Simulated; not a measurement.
# Be2H (doublet): the correlation ladder at distance Be1–Be2 = 5.703 Å, cc-pVDZ, part 2 of 2

Gaussian basis; cc-pVDZ, core rule «outside noble gas», up to 2 orbitals frozen. The steps go on from the part before.

### Step 11. Full CI

Contents of in.yaml:

```yaml
crystal:
  periodic: [false, false, false]
  atoms:
    - {symbol: Be, position_ang: [0.000000, 0.000000, 1.451505]}
    - {symbol: Be, position_ang: [0.000000, 0.000000, -4.251495]}
    - {symbol: H, position_ang: [0.000000, 0.000000, 2.799991]}
basis:
  gaussian: {orbitals: cc-pVDZ}
magnetization: {spin_polarized: false, initial_magnetization: 1}
correlation: {method: fci, electrons: outside_noble_gas}
```

Run with:

```bash
$ dft run in.yaml --threads 1 --pin off --events-out ev --progress --plain --max-ram 2393MiB
```

Standard output, cut to the lines that bear on the results:

```text
Functional definition: HF
  name "HF"
  cite "Fock, Z. Phys. 61, 126 (1930) doi:10.1007/BF01340294"
  parent pbe
[...]
554 factors; integrals over basis functions are off by at most 1.6e-7 eV
[...]
mean field -808.77034111 eV, -29.7217618316 hartree, gradient 4.7e-6 eV, S^2 0.750000; 0 other end points of the search recorded, 0 dependent functions left out
[...]
2 core orbitals not correlated: weight in the atoms' cores, before any rotation towards them, 1.000 or more for the frozen orbitals, at most 0.000 for the correlated occupied ones
reference -808.77034111 eV, -29.7217618316 hartree; 3, 2 occupied and 28, 29 virtual orbitals, 554 factors
state -811.04772223 eV, -29.8054540441 hartree
Total energy: -811.04772223 eV, -29.8054540441 hartree
```

Run time: 4 s. Hardware: 1 thread of AMD EPYC 7B13, shared host.

From the report: 528,487 determinants, symmetry A1.

### Step 12. How many determinants matter

Natural occupations of the FCI state about the gap (report; correlated orbitals 1 to 10): 1.948, 1.815, 0.990, 0.061, 0.061, 0.060, 0.016, 0.014, 0.014, 0.008. The count of effectively unpaired electrons, Σ n²(2 − n)², is 1.17; a single determinant of this spin has 1.

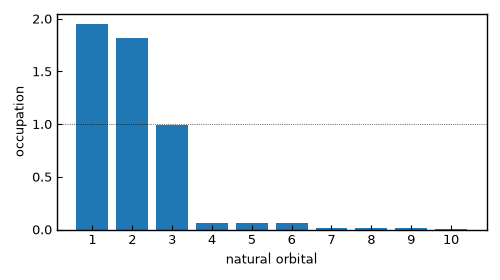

Natural occupations of the FCI state.

### Step 13. All levels against the top one

The yardstick is full CI for this spin, exact in this basis with these frozen cores. Rows without a time are mean-field rows or come out of runs for another level: lower rungs of the coupled-cluster runs, CASSCF and MRCISD of the multireference runs, or the Hartree-Fock search. The times of RCCSD(T), UCCSD(T) include forces.

Differences are taken before rounding.

```
       method  energy from the lowest ROHF (kcal/mol)  from FCI (kcal/mol)    time
          ROHF                                   0.00               +52.52        
          UHF                                  -0.41               +52.11  0.45 s
         RMP2                                 -33.51               +19.01        
         UMP2                                 -31.76               +20.76        
         CISD                                 -49.30                +3.21  0.45 s
        RCCSD                                 -52.10                +0.42        
        UCCSD                                 -52.12                +0.39        
     RCCSD(T)                                 -52.37                +0.14   1.1 s
     UCCSD(T)                                 -52.38                +0.14   1.8 s
      BCCD(T)                                 -52.38                +0.14  0.75 s
       RCCSDT                                 -52.52                 0.00        
       UCCSDT                                 -52.52                 0.00        
    RCCSDT(Q)                                 -52.52                 0.00   2.7 s
    UCCSDT(Q)                                 -52.52                 0.00   4.1 s
  CASSCF pair                                 -11.12               +41.40        
  NEVPT2 pair                                 -34.85               +17.67  0.21 s
  MRCISD pair                                 -49.83                +2.69        
MRCISD+Q pair                                 -53.06                -0.54  0.42 s
          FCI                                 -52.52                    0     4 s
```

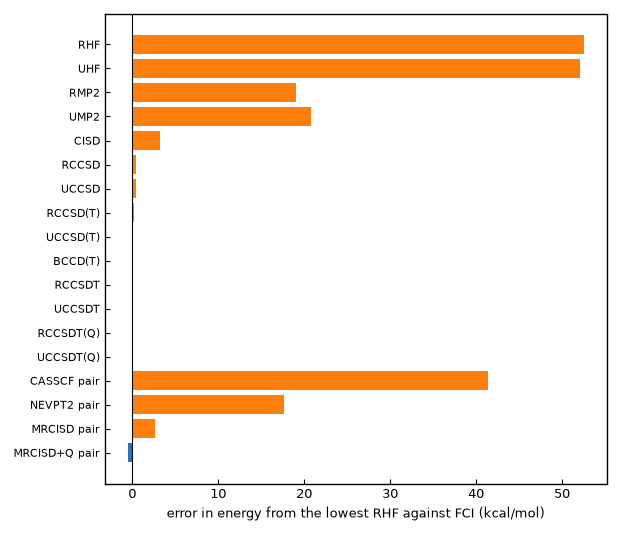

How far each level lands from FCI.

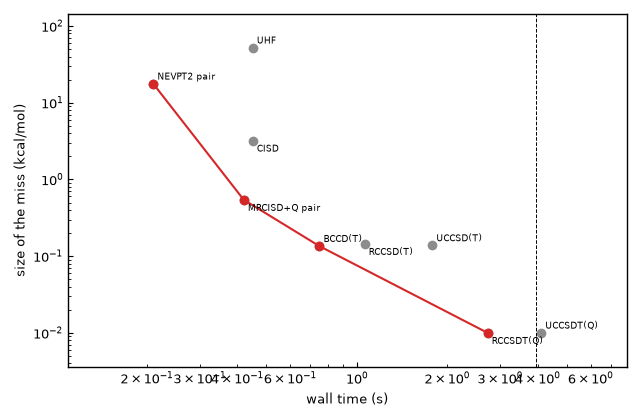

Accuracy for the time spent; red marks the levels that beat every quicker one drawn (of those quicker than the yardstick), and the dashed line is the time of FCI. Misses under 0.01 kcal/mol are drawn at that value. Times are from a shared host.

### Step 14. Summary of results

This closing draws on all 2 parts.

```
                         quantity                                                                                           value
          FCI from the ROHF energy                                                                                      -2.2774 eV
                    RMP2 from FCI                                                                                 +19.01 kcal/mol
                    UMP2 from FCI                                                                                 +20.76 kcal/mol
                   RCCSD from FCI                                                                                  +0.42 kcal/mol
                RCCSD(T) from FCI                                                                                  +0.14 kcal/mol
                UCCSD(T) from FCI                                                                                  +0.14 kcal/mol
               RCCSDT(Q) from FCI                                                                                   0.00 kcal/mol
               UCCSDT(Q) from FCI                                                                                   0.00 kcal/mol
             NEVPT2 pair from FCI                                                                                 +17.67 kcal/mol
           MRCISD+Q pair from FCI                                                                                  -0.54 kcal/mol
levels within 1 kcal/mol (43 meV)  RCCSD, UCCSD, RCCSD(T), UCCSD(T), BCCD(T), RCCSDT, UCCSDT, RCCSDT(Q), UCCSDT(Q), MRCISD+Q pair
                    T1 diagnostic                                                                                           0.019
   effectively unpaired electrons                                                                                            1.17
```

What this shows: RCCSD(T) misses by +0.14 kcal/mol, 0.3 % of the correlation energy. MRCISD+Q pair falls below full CI: the +Q correction isn't variational, and the cores differ from full CI's. One determinant dominates. Of the multireference levels listed MRCISD+Q pair comes nearest in total energy (-0.54 kcal/mol), which doesn't show that its space is the better one. These misses are within one basis, not against nature; the frozen cores of restricted and unrestricted runs differ, which can shift their rows.

Levels on UHF freeze UHF's core orbitals, full CI those of ROHF, so the U rows can settle a little off it for that reason alone.

With open shells the CI space here admits some higher excitations, so it is larger than plain CISD.

RCCSDT(Q) reaches 0.00 kcal/mol from the reference in 2.7 s, where FCI took 4 s; the quickest level in the cost chart, NEVPT2 pair, takes 0.21 s and misses by 17.67 kcal/mol.
